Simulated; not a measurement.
# Spin waves in LaCrO₃

LaCrO₃, orthorhombic, space group Pnma (No. 62), a = 5.476 Å, b = 7.758 Å and c = 5.513 Å. Magnons computed with PBEsol with a Hubbard term (U − J = 3.5 eV on Cr, a chosen value on which the result depends), from exchange couplings between the atomic moments.

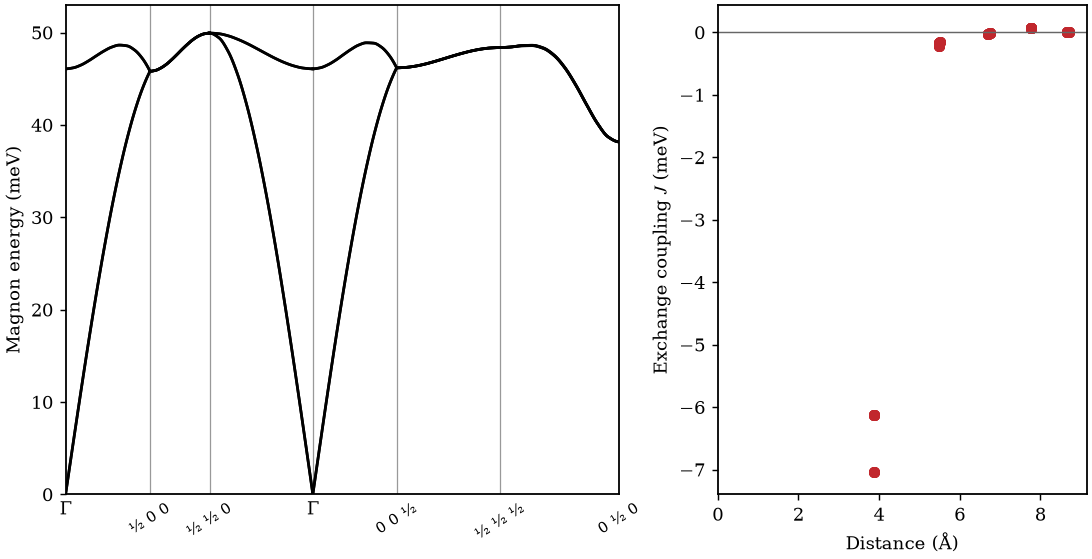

The order computed is antiferromagnetic, with moments of 2.35 μB on Cr. It is the lowest of the few orders that were tried for this material, which needn't be the order found in nature. Four branches, one for each magnetic atom of the cell and coinciding in pairs, reach up to 49.9 meV, at (½, ½, 0). From Γ towards (½, 0, 0) the energy starts out roughly in proportion to the wavevector, as it should in an antiferromagnet. The right-hand panel shows the strongest couplings. The largest, −7.0 meV between Cr atoms 3.88 Å apart, favours antiparallel moments. Energies are minus the sum of J e·e′ over all pairs, each counted twice, with unit vectors e. Points other than Γ are given in units of the reciprocal lattice vectors of the cell. The energy of a magnon is set by couplings divided by the moment that turns. Here that is 3.0 μB an atom, more than the 2.3 μB inside the region counted as the atom: part of the spin density lies outside it. Spin–orbit coupling, which would open a small gap at Γ, is left out.

Measured cost: 39 s on 1 × NVIDIA GB200 (shared by up to 2 runs) with 32 threads of Arm Neoverse V2, shared host (SCF, exchange couplings and bands, from a saved state, PBEsol+U, spin-polarised, LaCrO3, 20 atoms, k-mesh 4×4×4, cutoff 420 eV). The earlier runs whose files it reads are not counted.
